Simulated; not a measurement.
# Cl2GeH4OSi: one molecule under many settings

Aim: run Cl2GeH4OSi under a spread of inputs, and see what each costs and gives.

Program: an electronic-structure code, Gaussian basis. Level of theory: the settings change from run to run. These are calculated values, not measurements.

## (1) The relaxed structure

The structure was relaxed beforehand with PBE0-D4 in a triple-zeta def2 set.

SMILES `[OH][Ge]([SiH3])([Cl])[Cl]`, 9 atoms, charge 0, spin multiplicity 1.

Atoms are counted from 1 here; the program's logs count them from 0.

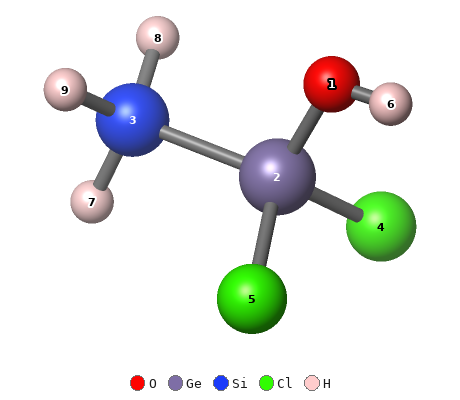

The geometry (oxygen red, germanium purple, silicon blue, chlorine green, hydrogen pink); atoms are numbered from 1 in the order of the file.

Geometry (Å):

```
O    -1.7113    1.0847    0.2729
Ge   -0.3311    0.4111   -0.5881
Si    0.9777   -0.9395    0.8685
Cl   -1.0687   -0.6978   -2.2822
Cl    0.8036    2.0416   -1.4233
H    -2.2705    1.6409   -0.2776
H     2.1079   -1.4626    0.0663
H     0.1211   -2.0405    1.3680
H     1.4598   -0.0842    1.9783
```

## (2) wB97X/cc-pVDZ

Contents of in.yaml:

```yaml
crystal:
  periodic: [false, false, false]
  atoms:
    - {symbol: O, position_ang: [-1.711321, 1.084712, 0.272872]}
    - {symbol: Ge, position_ang: [-0.331067, 0.411072, -0.588079]}
    - {symbol: Si, position_ang: [0.977742, -0.939491, 0.868525]}
    - {symbol: Cl, position_ang: [-1.068705, -0.697757, -2.282169]}
    - {symbol: Cl, position_ang: [0.803604, 2.041614, -1.423301]}
    - {symbol: H, position_ang: [-2.270486, 1.640887, -0.277611]}
    - {symbol: H, position_ang: [2.107889, -1.462574, 0.066298]}
    - {symbol: H, position_ang: [0.121067, -2.040503, 1.368032]}
    - {symbol: H, position_ang: [1.459775, -0.084158, 1.978334]}
basis:
  gaussian: {orbitals: cc-pVDZ}
hamiltonian: {xc: {name: wB97X}}
```

Launch:

```bash
$ dft run in.yaml --threads 4 --pin off --events-out ev --progress --plain --max-ram 10444MiB
```

Output:

```text
Functional definition: wB97X
  name "wB97X"
  cite "Chai & Head-Gordon, J. Chem. Phys. 128, 084106 (2008) doi:10.1063/1.2834918"
  cite "Becke, J. Chem. Phys. 107, 8554 (1997) doi:10.1063/1.475007"
  parameter omega = 0.3/bohr
  parameter cx = 0.157706
  parameter cx1 = 0.726479
  parameter cx2 = 1.04760
  parameter cx3 = -5.70635
  parameter cx4 = 13.2794
  parameter css1 = -4.33879
  parameter css2 = 18.2308
  parameter css3 = -31.7430
  parameter css4 = 17.2901
  parameter cos1 = 2.37031
  parameter cos2 = -11.3995
  parameter cos3 = 6.58405
  parameter cos4 = -3.78132
  # The coefficients of nought are those of the uniform gas.
  exchange = spin_sum(e_x_unif_sr(omega)*poly(b97_u_x, 1 - cx, cx1, cx2, cx3, cx4)) + cx*exact_x_sr(omega)
      + exact_x_lr(omega)
  correlation = spin_sum(e_c_pw_same_spin*poly(b97_u_same, 1, css1, css2, css3, css4))
      + integral(e_c_pw_opposite_spin*poly(b97_u_opposite, 1, cos1, cos2, cos3, cos4))
1199 factors; integrals over basis functions are off by at most 9.7e-4 eV
329 factors; integrals over basis functions are off by at most 6.6e-6 eV
mean field evaluation 1: about -91551.9240 eV, gradient 4.7e1 eV
mean field evaluation 2: about -91550.9108 eV, gradient 5.5e1 eV
mean field evaluation 4: about -91556.2988 eV, gradient 1.6e0 eV
mean field evaluation 8: about -91556.3725 eV, gradient 8.7e-2 eV
mean field evaluation 16: about -91556.3725 eV, gradient 8.1e-5 eV
mean field -91556.37250293 eV, -3364.6346303446 hartree, gradient 8.1e-5 eV, S^2 0.000000; 0 other end points of the search recorded, 0 dependent functions left out
reference -91556.37247216 eV, -3364.6346292138 hartree; 46, 46 occupied and 69, 69 virtual orbitals, 1199 factors
Total energy: -91556.37247216 eV, -3364.6346292138 hartree
```

Wall time 4.6 s (4 threads of Arm Neoverse V1, shared host); peak memory 0.42 GiB.

## (3) CCSD(T)/def2-SVP

Options: the search for lower states set to off.

Edit in.yaml of step 2 so:

```diff
@@ -13,3 +13,5 @@
 basis:
-  gaussian: {orbitals: cc-pVDZ}
-hamiltonian: {xc: {name: wB97X}}
+  gaussian: {orbitals: def2-SVP}
+hamiltonian: {xc: {name: HF}}
+correlation: {method: ccsd_t}
+scf: {lower_state_search: off}
```

Launched as before.

Output:

```text
Functional definition: HF
  name "HF"
  cite "Fock, Z. Phys. 61, 126 (1930) doi:10.1007/BF01340294"
  parent pbe
  exchange = exact_x
  correlation = 0
these checks for a lower state are left out or cut short: stability, starts, cluster_reference, orbital_swaps, neighbouring_geometries, increment
1132 factors; integrals over basis functions are off by at most 1.2e-3 eV
mean field evaluation 1: about -91424.4081 eV, gradient 3.7e1 eV
mean field evaluation 2: about -91424.4384 eV, gradient 3.7e1 eV
mean field evaluation 4: about -91427.7036 eV, gradient 3.1e0 eV
mean field evaluation 8: about -91427.7485 eV, gradient 1.9e-4 eV
mean field -91427.74850765 eV, -3359.9077857023 hartree, gradient 2.2e-6 eV, S^2 0.000000; 0 other end points of the search recorded, 0 dependent functions left out
25 core orbitals not correlated: weight in the atoms' cores, before any rotation towards them, 1.000 or more for the frozen orbitals, at most 0.000 for the correlated occupied ones
reference -91427.74850765 eV, -3359.9077857023 hartree; 21, 21 occupied and 74, 74 virtual orbitals, 1132 factors
second order -21.07668337 eV of doubles, -0.00000000 eV of singles
cycle   1  -21.59744836 eV  change   -5.2e-1 eV  update   1.1e-1
cycle   2  -22.16863967 eV  change   -5.7e-1 eV  update   3.1e-2
cycle   3  -22.27269755 eV  change   -1.0e-1 eV  update   1.5e-2
cycle   4  -22.26409925 eV  change    8.6e-3 eV  update   3.5e-3
cycle   5  -22.26325809 eV  change    8.4e-4 eV  update   1.5e-3
cycle   6  -22.26325330 eV  change    4.8e-6 eV  update   4.2e-4
cycle   7  -22.26298888 eV  change    2.6e-4 eV  update   1.5e-4
cycle   8  -22.26300589 eV  change   -1.7e-5 eV  update   4.7e-5
perturbative correction -0.55473724 eV, -0.0203862177 hartree
Total energy: -91450.56625078 eV, -3360.7463222961 hartree
Checks for a lower state left out: stability, starts, cluster_reference, orbital_swaps, neighbouring_geometries, increment
```

It took 8.5 s on 4 threads of Arm Neoverse V1, shared host; peak memory 0.58 GiB.

T1 0.011.

## (4) PBE0/aug-cc-pVDZ

Options: charge -1, multiplicity 2, atoms shaken by 0.03 Å.

Contents of in.yaml:

```yaml
crystal:
  periodic: [false, false, false]
  atoms:
    - {symbol: O, position_ang: [-1.698630, 1.051520, 0.309436]}
    - {symbol: Ge, position_ang: [-0.335231, 0.419761, -0.592385]}
    - {symbol: Si, position_ang: [0.988890, -0.951399, 0.863147]}
    - {symbol: Cl, position_ang: [-1.087949, -0.660930, -2.323025]}
    - {symbol: Cl, position_ang: [0.813240, 2.009176, -1.417463]}
    - {symbol: H, position_ang: [-2.256536, 1.688401, -0.250870]}
    - {symbol: H, position_ang: [2.135222, -1.460255, 0.079957]}
    - {symbol: H, position_ang: [0.118955, -2.002112, 1.343660]}
    - {symbol: H, position_ang: [1.456258, -0.074478, 2.019285]}
basis:
  gaussian: {orbitals: aug-cc-pVDZ}
total_charge: -1
magnetization: {spin_polarized: true, initial_magnetization: 1}
hamiltonian: {xc: {name: PBE0}}
output: {forces: true}
```

Launched as before.

Output:

```text
Functional definition: PBE0
  name "PBE0"
  cite "Adamo & Barone, J. Chem. Phys. 110, 6158 (1999) doi:10.1063/1.478522"
  cite "Perdew, Burke & Ernzerhof, Phys. Rev. Lett. 77, 3865 (1996) doi:10.1103/PhysRevLett.77.3865"
  parent pbe
  parameter a = 0.25
  parameter kappa = 0.804
  parameter beta = 0.06672455060314922
  exchange = (1 - a)*pbe_x(kappa = kappa, mu = beta*pi^2/3) + a*exact_x
  correlation = pbe_c(beta = beta)
1773 factors; integrals over basis functions are off by at most 6.6e-4 eV
mean field evaluation 1: about -91532.4497 eV, gradient 2.6e1 eV
mean field evaluation 2: about -91525.7170 eV, gradient 5.0e1 eV
mean field evaluation 4: about -91535.4424 eV, gradient 2.2e0 eV
mean field evaluation 8: about -91535.5229 eV, gradient 3.4e-1 eV
mean field evaluation 16: about -91535.5244 eV, gradient 2.1e-3 eV
mean field evaluation 32: about -91535.5244 eV, gradient 1.6e-5 eV
mean field -91535.52444078 eV, -3363.8684781917 hartree, gradient 1.6e-5 eV, S^2 0.750968; 10 other end points of the search recorded, 0 dependent functions left out
the calculation of the forces begins
reference -91535.52447819 eV, -3363.8684795666 hartree; 47, 46 occupied and 129, 130 virtual orbitals, 1773 factors
Total energy: -91535.52447819 eV, -3363.8684795666 hartree
Atom 0 at    -1.698630     1.051520     0.309436 Å, force    -2.310278     1.936260    -0.304114 eV/Å
Atom 1 at    -0.335231     0.419761    -0.592385 Å, force     0.340294    -1.128965     0.480884 eV/Å
Atom 2 at     0.988890    -0.951399     0.863147 Å, force     0.721365     0.857207     0.562668 eV/Å
Atom 3 at    -1.087949    -0.660930    -2.323025 Å, force    -0.556307    -0.758497    -1.179836 eV/Å
Atom 4 at     0.813240     2.009176    -1.417463 Å, force     1.071618     1.585424    -0.700921 eV/Å
Atom 5 at    -2.256536     1.688401    -0.250870 Å, force     0.981070    -1.193047     1.142233 eV/Å
Atom 6 at     2.135222    -1.460255     0.079957 Å, force     0.300759    -0.209105    -0.126568 eV/Å
Atom 7 at     0.118955    -2.002112     1.343660 Å, force    -0.517942    -0.817614     0.344622 eV/Å
Atom 8 at     1.456258    -0.074478     2.019285 Å, force    -0.030580    -0.271663    -0.218968 eV/Å
Dipole moment:    -0.461160     0.632109    -0.756000 e Å
```

Wall time 25 s (4 threads of Arm Neoverse V1, shared host); peak memory 1 GiB.

Largest force 3.030 eV/Å, ⟨S²⟩ 0.751.

## (5) CAM-B3LYP/def2-TZVPP

Contents of in.yaml:

```yaml
crystal:
  periodic: [false, false, false]
  atoms:
    - {symbol: O, position_ang: [-1.711321, 1.084712, 0.272872]}
    - {symbol: Ge, position_ang: [-0.331067, 0.411072, -0.588079]}
    - {symbol: Si, position_ang: [0.977742, -0.939491, 0.868525]}
    - {symbol: Cl, position_ang: [-1.068705, -0.697757, -2.282169]}
    - {symbol: Cl, position_ang: [0.803604, 2.041614, -1.423301]}
    - {symbol: H, position_ang: [-2.270486, 1.640887, -0.277611]}
    - {symbol: H, position_ang: [2.107889, -1.462574, 0.066298]}
    - {symbol: H, position_ang: [0.121067, -2.040503, 1.368032]}
    - {symbol: H, position_ang: [1.459775, -0.084158, 1.978334]}
basis:
  gaussian: {orbitals: def2-TZVPP}
hamiltonian: {xc: {name: CAM-B3LYP}}
output: {forces: true}
```

Same command.

Output:

```text
Functional definition: CAM-B3LYP
  name "CAM-B3LYP"
  cite "Yanai, Tew & Handy, Chem. Phys. Lett. 393, 51 (2004) doi:10.1016/j.cplett.2004.06.011"
  cite "Iikura, Tsuneda, Yanai & Hirao, J. Chem. Phys. 115, 3540 (2001) doi:10.1063/1.1383587"
  cite "Becke, Phys. Rev. A 38, 3098 (1988) doi:10.1103/PhysRevA.38.3098"
  cite "Lee, Yang & Parr, Phys. Rev. B 37, 785 (1988) doi:10.1103/PhysRevB.37.785"
  cite "Vosko, Wilk & Nusair, Can. J. Phys. 58, 1200 (1980) doi:10.1139/p80-159"
  parameter alpha = 0.19
  parameter beta = 0.46
  parameter omega = 0.33/bohr
  parameter ac = 0.81
  # Exact exchange under (alpha + beta erf(omega r))/r, Becke's under what is left of 1/r.
  exchange = (1 - alpha - beta)*b88_x + beta*b88_x_sr(omega) + alpha*exact_x + beta*exact_x_lr(omega)
  correlation = (1 - ac)*vwn5_c + ac*lyp_c
1693 factors; their error is unknown
347 factors; integrals over basis functions are off by at most 1.1e-5 eV
mean field evaluation 1: about -91556.8167 eV, gradient 5.8e1 eV
mean field evaluation 2: about -91550.0752 eV, gradient 8.7e1 eV
mean field evaluation 4: about -91562.0175 eV, gradient 3.4e0 eV
mean field evaluation 8: about -91562.0352 eV, gradient 4.0e-2 eV
mean field evaluation 16: about -91562.2915 eV, gradient 2.9e-5 eV
mean field -91562.29145863 eV, -3364.8521479544 hartree, gradient 2.9e-5 eV, S^2 0.000000; 0 other end points of the search recorded, 0 dependent functions left out
the calculation of the forces begins
reference -91562.29160988 eV, -3364.8521535126 hartree; 46, 46 occupied and 215, 215 virtual orbitals, 1693 factors
Total energy: -91562.29160988 eV, -3364.8521535126 hartree
Atom 0 at    -1.711321     1.084712     0.272872 Å, force     0.007134     0.036731    -0.132204 eV/Å
Atom 1 at    -0.331067     0.411072    -0.588079 Å, force     0.053064    -0.071524     0.114458 eV/Å
Atom 2 at     0.977742    -0.939491     0.868525 Å, force     0.056265    -0.059860     0.068057 eV/Å
Atom 3 at    -1.068705    -0.697757    -2.282169 Å, force    -0.036611    -0.017144    -0.042124 eV/Å
Atom 4 at     0.803604     2.041614    -1.423301 Å, force     0.011591     0.053451    -0.020154 eV/Å
Atom 5 at    -2.270486     1.640887    -0.277611 Å, force    -0.025383    -0.008567     0.081827 eV/Å
Atom 6 at     2.107889    -1.462574     0.066298 Å, force    -0.112991     0.048477     0.092556 eV/Å
Atom 7 at     0.121067    -2.040503     1.368032 Å, force     0.095456     0.114520    -0.048457 eV/Å
Atom 8 at     1.459775    -0.084158     1.978334 Å, force    -0.048524    -0.096083    -0.113958 eV/Å
Dipole moment:     0.082795    -0.150891     0.301834 e Å
```

It took 8 s on 4 threads of Arm Neoverse V1, shared host; peak memory 1.2 GiB.

Largest force 0.157 eV/Å, dipole 1.67 D.

## (6) PBE0-DH/6-31G

Edit in.yaml of step 5 so:

```diff
@@ -13,4 +13,3 @@
 basis:
-  gaussian: {orbitals: def2-TZVPP}
-hamiltonian: {xc: {name: CAM-B3LYP}}
-output: {forces: true}
+  gaussian: {orbitals: 6-31G}
+hamiltonian: {xc: {name: PBE0-DH}}
```

Launched as before.

Output:

```text
Functional definition: PBE0-DH
  name "PBE0-DH"
  cite "Brémond & Adamo, J. Chem. Phys. 135, 024106 (2011) doi:10.1063/1.3604569"
  cite "Perdew, Burke & Ernzerhof, Phys. Rev. Lett. 77, 3865 (1996) doi:10.1103/PhysRevLett.77.3865"
  parameter a = 1/2
  parameter c = 1/8
  exchange = (1 - a)*pbe_x + a*exact_x
  correlation = (1 - c)*pbe_c + c*(mp2_os + mp2_ss)
879 factors; integrals over basis functions are off by at most 2.2e-4 eV
mean field evaluation 1: about -91509.8532 eV, gradient 4.3e1 eV
mean field evaluation 2: about -91510.0015 eV, gradient 4.3e1 eV
mean field evaluation 4: about -91513.7098 eV, gradient 4.6e0 eV
mean field evaluation 8: about -91513.7741 eV, gradient 3.6e-1 eV
mean field evaluation 16: about -91513.7743 eV, gradient 2.3e-5 eV
mean field -91513.77429838 eV, -3363.0691752013 hartree, gradient 3.1e-6 eV, S^2 0.000000; 0 other end points of the search recorded, 0 dependent functions left out
25 core orbitals not correlated: weight in the atoms' cores, before any rotation towards them, 1.000 or more for the frozen orbitals, at most 0.000 for the correlated occupied ones
reference -91513.77431990 eV, -3363.0691759920 hartree; 21, 21 occupied and 39, 39 virtual orbitals, 879 factors
second order -15.87942807 eV of doubles, -0.00000000 eV of singles
Total energy: -91515.75924840 eV, -3363.1421207693 hartree
```

Run time: 2 s. Hardware: 4 threads of Arm Neoverse V1, shared host.

[end of part 1 of 2]
